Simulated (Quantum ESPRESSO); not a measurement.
# CdSe: pressure against volume, fitted and tested on a withheld row

System: CdSe, 1 Cd and 1 Se in the cell, space group F-43m. From the study “Grüneisen parameters and expansion of CdSe (F-43m)”.

Method: DFT LDA, scalar-relativistic, plane waves, GBRV ultrasoft pseudopotentials (Quantum ESPRESSO 7.5). Settings shared by all rows: cutoff 40 Ry, 10×10×10 k-mesh, Gaussian occupations, smearing width 0.002 Ry, SCF threshold 1.00e-12 Ry. The printed pressures lie 0.23 GPa below −dE/dV of the same runs on average, in a series that spans 4.4 GPa: energy and stress disagree, as they do when the basis is incomplete, so the pressures are not converged. The supercell is 7.1 Å across at its narrowest and was not tested against a larger one: only its own wavevectors are exact, and acoustic branches between them, with the entropy at low temperature, can be off.

Each row is one run; the cell is scaled evenly and the fractional positions agree within 0.0002.

The table, with one value held back (times on 8 MPI ranks of Intel Xeon at 2.70GHz, shared host):

```
volume (Å³/atom)  pressure (GPa)   time
          26.387           1.763  6.2 s
          26.795           0.770    6 s
          27.203          -0.141  7.5 s
          27.611          -0.974  6.8 s
          28.019               ?  6.5 s
          28.563          -2.665  7.2 s
```

What pressure should the row at volume = 28.019 Å³/atom hold? Fit a suitable law to the other rows.

**Law.** The bulk modulus is B = −dP/d ln V, and it changes with volume, so the pressure is fitted as a parabola in u = ln(V/27.611). In symbols, P = c0 + c1 u + c2 u², with pressure in GPa.

**Fit.** Least squares on 5 rows gives c0 = -0.97746, c1 = -54.3116 and c2 = 134.262.

```
volume (Å³/atom)          u  computed      fit  computed − fit
          26.387  -0.045343     1.763   1.7612          0.0018
          26.795  -0.029999     0.770   0.7727         -0.0027
          27.203  -0.014887    -0.141  -0.1392         -0.0018
          27.611          0    -0.974  -0.9775          0.0035
          28.563   0.033898    -2.665  -2.6642         -0.0008
```

At V = 27.611, where u = 0, the slope gives B = −dP/d ln V = 54.3 GPa. The fit crosses zero pressure at u = -0.0173, V = 27.14 Å³/atom.

**Prediction.** At volume = 28.019 Å³/atom, u = 0.014669, so the law predicts -1.7452 GPa. The computed value is -1.741 GPa, 0.0042 above the prediction (0.2 % of it). The row lies between fitted rows, so this is an interpolation. The miss is 1.9 times the rms residual of the fit, 0.0023.

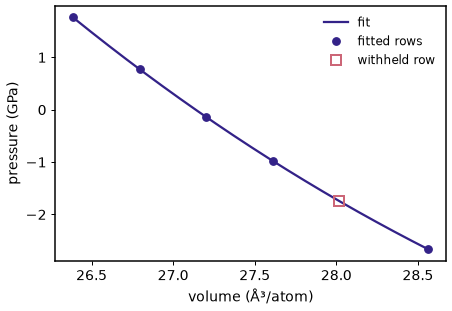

The rows, the fitted law and the withheld row.

[Logs are printed without paths, hosts, clocks, repeated set-up lines and the standing remarks that a program may print on its own settings, such as how far it seeks lower states.]

[Hosts, paths, dates, database ids (printed as entryN), source tags and the programs' standing remarks are cut or masked in the printed files.]

[A step with changed settings may run another functional than the one named; its input shows which.]
